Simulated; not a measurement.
# Atoms in CaSnF₆

CaSnF₆ (space group R3̄, No. 148), with a = 5.651 Å and c = 14.733 Å. Cell and atoms were relaxed with r²SCAN.

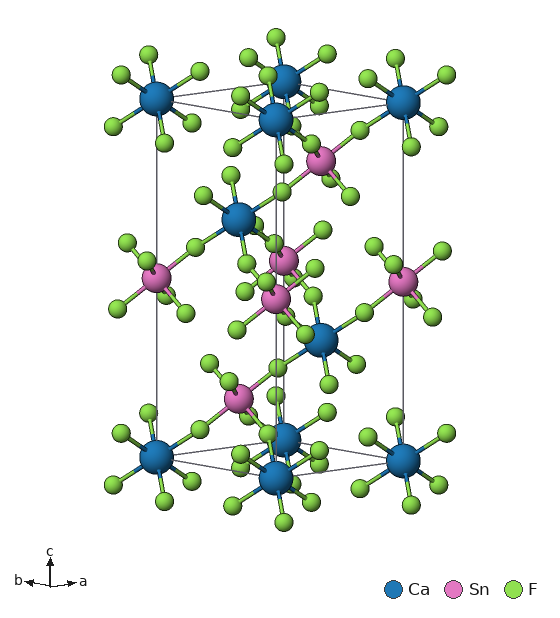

The frame is the conventional cell. Atoms beyond the cell are drawn where they complete the neighbours of those inside.

## Exercises

1. How many F atoms surround each Ca, and how are they arranged?
2. How many F atoms surround each Sn, and how are they arranged?
3. And seen from F: to which atoms is it bound?

## Answers

1. Six F, at the corners of a regular octahedron, 2.25 Å away.
2. Six F, at the corners of a regular octahedron, 1.97 Å away.
3. To one Ca and one Sn.

The run says nothing on whether this crystal structure is the stable one.

Measured cost: 3 min on 1 thread of Arm Neoverse V2, shared host (cell relaxation, r2SCAN, CaSnF6, 8 atoms, k-mesh 6×6×6, cutoff 500 eV).
